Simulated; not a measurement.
Run report: TiMoC$_{2}$, single-point calculation

The run: single-point calculation of TiMoC$_{2}$ (R-3m, 4 atoms in the cell). Method and program: DFT PBE, scalar-relativistic, plane waves, PAW; levels and slopes on a dense k mesh at the converged density, no spin polarisation.

The structure derives from a Materials Project entry. Figures and captions count atoms from 1; the log counts them from 0 in places.

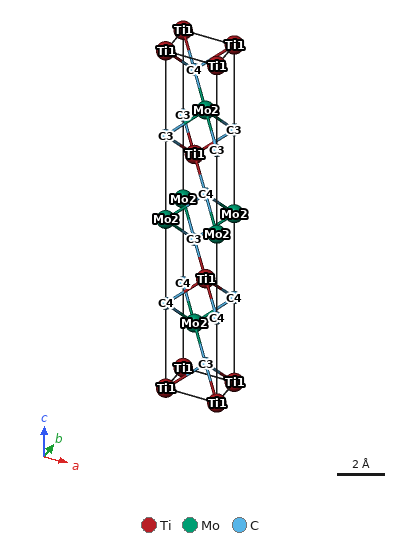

**Figure 1.** The structure as given in the input (ball-and-stick view of the cell 3 times as large as that of the calculation, set on its symmetry axes, seen slightly off an axis; atoms are numbered from 1 in the order of the input). An atom can appear more than once, as a periodic image. Near neighbours in the periodic cell (some may lie outside the picture): Ti has 6 C at 2.16 Å; Mo has 6 C at 2.19 Å; C has 3 Mo at 2.19 Å and 3 Ti at 2.16 Å.

Results in brief

| quantity | value |
| --- | --- |
| outcome | converged |
| space group (tolerance 0.01 Å) | R-3m (166) |
| electrons treated | 34 |
| free energy | −7959.3194 eV |
| Fermi energy | 17.758 eV |
| pressure | −1.97 GPa |
| largest force (length of the vector) | 0.123 eV/Å |
| hardware | 1 thread of Arm Neoverse V1, 112 GiB of memory available, shared host |
| wall time | 60 s |
| peak memory | 0.64 GiB |

Input
```yaml
crystal:
  lattice:
    - [1.53209621, 0.88455616, 5.0567002]
    - [-1.53209621, 0.88455616, 5.0567002]
    - [0.0, -1.76911232, 5.0567002]
  atoms:
    - { symbol: Ti, position: [0.0, 0.0, 0.0] }
    - { symbol: Mo, position: [0.5, 0.5, 0.5] }
    - { symbol: C, position: [0.74853, 0.74853, 0.74853] }
    - { symbol: C, position: [0.25147, 0.25147, 0.25147] }
basis:
  ecutwfc: 420
kpoints:
  mp_grid: { grid: [18, 18, 18] }
hamiltonian:
  xc: pbe
  pseudopotentials: { kind: paw }
scf:
  occupations: { method: gaussian, width: 0.05 }
output:
  forces: true
  eigenvalues: true
  eigenstates:
    nscf_kmesh: { grid: [18, 18, 18] }
    top_band: c6
    de_dk: true
    localisation: true
  stress: true
checkpoint:
  write: ck
  compress: false
  write_wavefunctions: false
  write_every: 100000
```

Run as:
```bash
dft run input.yaml --threads 1 --pin off --max-ram 3072MiB --backend cpu --events-out ev --progress --plain --runs-dir out
```

Log
```
basis.fft_grid_basis auto: the FFT boxes are laid along the combinations [[1, 0, -1], [0, 1, -1], [0, 0, 1]] of the cell's own vectors, 3.064, 3.064 and 5.357 Å long. The dense box has 24×24×36 points. Along the cell's own vectors, as sized, it would have 36×36×36, 2.25 times as many. Of the 12 symmetry operations that the crystal satisfies within crystal.symmetry.tolerance (time reversal apart; of a slab, those that keep its plane) the dense box along the cell's own vectors carries 12, and the one as laid loses 8 of those. basis.fft_grid_basis: typed keeps the cell's own vectors: state it where this run's energies or levels are differenced outside the engine with another run's, or held beside a run that keeps those vectors.
Engine: dft, aarch64-unknown-linux-gnu
Pseudopotentials: kind: paw
Pseudopotential: Ti, paw, valence charge 12, recommended cutoff 420 eV (normal), Ti.paw
Pseudopotential: Mo, paw, valence charge 14, recommended cutoff 420 eV (normal), Mo.paw
Pseudopotential: C, paw, valence charge 4, recommended cutoff 420 eV (normal), C.paw
Functional definition: PBE
  parameter kappa = 0.804
  parameter beta = 0.06672455060314922
  exchange = pbe_x(kappa = kappa, mu = beta*pi^2/3)
  correlation = pbe_c(beta = beta)
Crystal: 4 atoms, lattice volume = 41.118 Å³
Basis set: ecut = 420 eV, 803 PW (Γ), FFT grids on a1−a3, a2−a3, a3, exchange–correlation on 48×48×72 points (8 copies of the dense FFT grid, shifted against one another)
Bands: 21, of which v1, the nominal top of the filled ones, is band 17 counted from 1 (16 counted from 0)
Symmetry: 12 space group operations
Space group: R-3m (ITA 166), of the structure as read, at distance tolerance 3.5e-5 Å
k-points: 580 of 5832
Non-local potential: Ti, projectors of the file, l = 0: 3, l = 1: 2, l = 2: 3, l = 3: 1
Non-local potential: Mo, projectors of the file, l = 0: 3, l = 1: 2, l = 2: 2, l = 3: 1
Non-local potential: C, projectors of the file, l = 0: 2, l = 1: 2, l = 2: 1
PAW form: soft (Blöchl's): semilocal exchange-correlation on the pseudo side does not see the compensation charge
PAW one-centre angular grid: Ti, 590 points (default); XC on 64 Gauss nodes
PAW one-centre angular grid: Mo, 590 points (default); XC on 64 Gauss nodes
PAW one-centre angular grid: C, 110 points (default); XC on 64 Gauss nodes
Initial density: superposition of atomic densities (neutral atoms: chi_scale 0, normalization atom), corrected by the library's trained network
Initial wavefunctions: pseudopotential atomic-orbital guess
Functional: x = pbe(κ = 0.804, μ = 0.2195149727645171), c = pbe(β = 0.06672455060314922)
SCF iter   1: F=—  HF=-7959.324305 eV  |F-HF|=—  |Δ(HF+E_count)|=         —  Δρ=8.31e-3  dr2=4.11e-2  ethr=1.77e-3  ⟨swp⟩=5.1  Hψ=50064  notcnv=0
preconditioner: auto → Kerker (q_TF=auto, 2.643 Å⁻¹)  [metal: Δε(μ)=0.009 eV  Ē_g=7.046 eV  σ=0.050 eV  W_gap=0.10  n_scr=16 (ndim 8)  ℏωp=24.6 eV  f_vac=0.000  D(μ)=1.14/eV (n_scr^D=2)]
SCF iter   2: F=—  HF=-7959.320444 eV  |F-HF|=—  |Δ(HF+E_count)|=   3.86e-3  Δρ=3.81e-3  dr2=8.63e-3  ethr=1.21e-4  ⟨swp⟩=2.0  Hψ=18790  notcnv=0  defer=42
SCF iter   3: F=—  HF=-7959.319396 eV  |F-HF|=—  |Δ(HF+E_count)|=   1.05e-3  Δρ=5.84e-4  dr2=1.03e-4  ethr=2.54e-5  ⟨swp⟩=2.1  Hψ=14691  notcnv=0  defer=42
SCF iter   4: F=—  HF=-7959.319398 eV  |F-HF|=—  |Δ(HF+E_count)|=   2.30e-6  Δρ=1.59e-4  dr2=7.39e-6  ethr=3.04e-7  ⟨swp⟩=2.0  Hψ=19890  notcnv=0  defer=42
SCF iter   5: F=—  HF=-7959.319380 eV  |F-HF|=—  |Δ(HF+E_count)|=   1.84e-5  Δρ=3.24e-5  dr2=3.71e-7  ethr=2.17e-8  ⟨swp⟩=2.2  Hψ=17096  notcnv=0  defer=42
SCF iter   6: F=—  HF=-7959.319379 eV  |F-HF|=—  |Δ(HF+E_count)|=   3.35e-7  Δρ=6.43e-6  dr2=2.01e-8  ethr=1.09e-9  ⟨swp⟩=2.2  Hψ=17730  notcnv=0  defer=42
SCF iter   7: F=—  HF=-7959.319379 eV  |F-HF|=—  |Δ(HF+E_count)|=   1.33e-9  Δρ=1.72e-6  dr2=3.04e-9  ethr=5.90e-11  ⟨swp⟩=2.6  Hψ=19180  notcnv=0  defer=42
SCF iter   8: F=—  HF=-7959.319379 eV  |F-HF|=—  |Δ(HF+E_count)|=  2.04e-10  Δρ=3.21e-7  dr2=5.65e-11  ethr=8.96e-12  ⟨swp⟩=2.2  Hψ=15201  notcnv=0  defer=42
SCF iter   9: F=-7959.319379 eV  HF=-7959.319379 eV  |F-HF|=9.09e-13  |Δ(HF+E_count)|=    0.00e0  Δρ=6.62e-8  dr2=2.95e-12  ethr=1.00e-12  ⟨swp⟩=5.7  Hψ=50605  notcnv=0
SCF 1 converged in 9 iterations: F = -7959.319379 eV  dr2 = 2.95e-12
  greatest PAW one-centre occupation: 0.999 electrons in one spin orbital (limit 2), on the Ti atom at site 0 (counted from 0), in its partial waves of l = 0
```

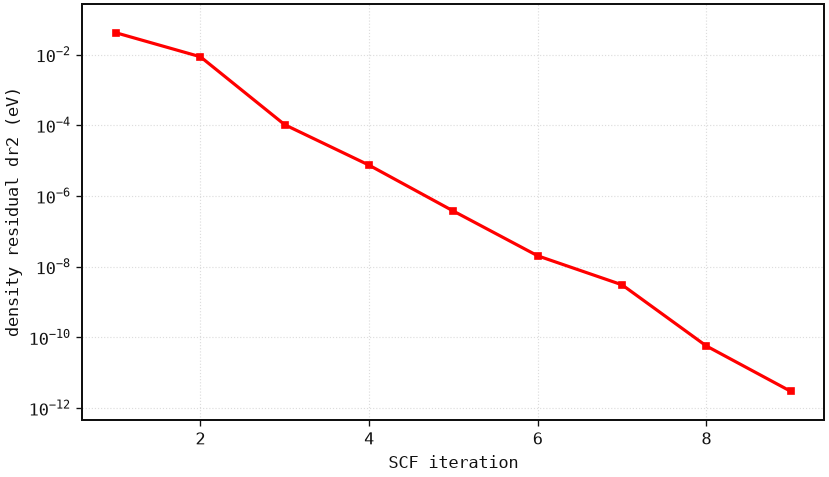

**Figure 2.** Convergence of the self-consistent field: density residual dr2 against the SCF iteration. The residual falls at every step.

```
NSCF: frozen V_eff on 580 k-points
SCF converged after 9 iterations
Free energy (F): -7959.319379 eV
Harris-Foulkes:  -7959.319379 eV  (|F-HF|=9.09e-13)
Internal energy: -7959.318031 eV  (E = F + TS)
E sigma→0 (E₀):  -7959.318705 eV
Entropy (-TS):   -0.001348 eV (-0.337 meV/atom)
Fermi energy:    17.758340 eV
--- Per-component energies (eV) ---
  E_band       = -149.908816
  E_kinetic    = 892.023376
  E_local      = -1628.162868  (includes V_loc(G=0)·N_el)
  E_nonlocal   = 199.929495
  E_hartree    = 592.241229
  E_xc         = -379.709414
  E_vxc        = -473.750840  (∫ρ·V_xc dr)
  E_paw        = -4444.717228  (= ΣΔE_a)
  E_vpaw       = -324.430647  (= ΣTr[D̂ρ^β])
  E_aug_tail   = 0.000206  (compensation charges beyond the density's cutoff)
  E_ewald      = -3190.922828
  E_smearing   = -0.001348  (= −TS)
  E_closure    = 0.000000  (closes the sum)
  Σ components = -7959.319379   (vs F -7959.319379, Δ=0.00e0)
--- Forces (eV/Å), atoms counted from 1 ---
  atom   1  Ti     0.00000000     0.00000000     0.00000000
  atom   2  Mo    -0.00000000     0.00000000    -0.00000000
  atom   3  C     -0.00000000     0.00000000     0.12294928
  atom   4  C      0.00000000    -0.00000000    -0.12294928
  max |Σ_I F_I| component: 2.78e-17 eV/Å
--- Stress (GPa, compression-positive) ---
       -2.112057       0.000000       0.000000
        0.000000      -2.112057       0.000000
       -0.000000       0.000000      -1.682446
  P = ⅓ Tr σ = -1.9689 GPa (-19.689 kbar)
--- Band table (eV; the first three rows and the last of 580) ---
  k-point 0: bands = ["-44.1274", "-39.5071", "-18.2413", "-18.0013", "-18.0013", "-15.8546", "-15.5807", "-15.5807", "4.1564", "7.7911", "10.3037", "12.9384", "12.9384", "16.4754", "16.4754", "16.5544", "18.0029", "18.0029", "18.0579", "18.1468", "18.1468"]
  k-point 1: bands = ["-44.1256", "-39.5056", "-18.2374", "-18.0181", "-18.0051", "-15.8536", "-15.5924", "-15.5833", "4.2254", "7.7340", "10.3893", "12.9607", "12.9794", "16.2806", "16.3625", "16.5383", "16.9587", "17.7507", "18.2521", "18.5926", "19.1717"]
  k-point 2: bands = ["-44.1202", "-39.5014", "-18.2263", "-18.0664", "-18.0160", "-15.8507", "-15.6261", "-15.5908", "4.4269", "7.5863", "10.6254", "13.0109", "13.0956", "15.6407", "16.0658", "16.0763", "16.5923", "17.6914", "18.5564", "19.1171", "19.3818"]
  k-point 579: bands = ["-44.1272", "-39.5076", "-18.2123", "-18.0010", "-18.0010", "-15.8956", "-15.5811", "-15.5811", "5.3278", "5.7259", "12.8270", "13.6249", "13.6249", "13.8356", "15.0520", "15.0520", "17.1405", "17.1405", "18.6990", "18.6990", "19.1244"]
--- Fermi surface from the table of eigenstates, both spin states counted (twice the sheets' area in a run without spin) ---
  How far the three rows differ hints at the mesh's error and does not bound it.
  reading                E - E_F (eV)   area (Å⁻²)  resistivity times mean free path along x, y, z (Ω·m²), under one mean free path over the surface
  by tetrahedra                0.0090       27.783  9.7403e-16  9.7403e-16  1.4859e-15
  by the states' slopes        0.0092       27.982  9.7588e-16  9.7588e-16  1.4359e-15
  on every second point        0.0115       25.702  1.0816e-15  1.0816e-15  1.4857e-15
```

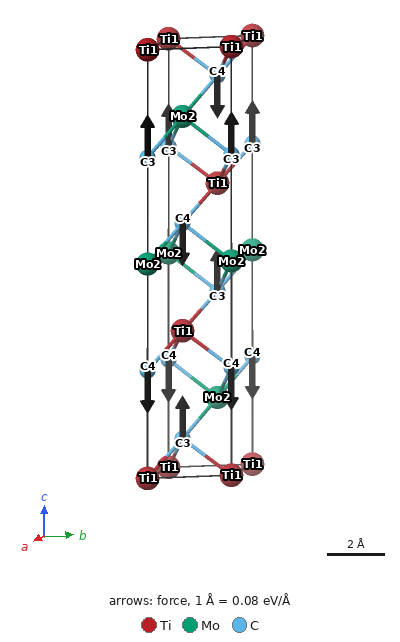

**Figure 3.** Forces on the atoms as black arrows (ball-and-stick view of the cell 3 times as large as that of the calculation, set on its symmetry axes, seen slightly off an axis; atoms are numbered from 1 in the order of the input). The largest act on C3, C4 (0.12 eV/Å). The geometry is not a stationary point of this energy.
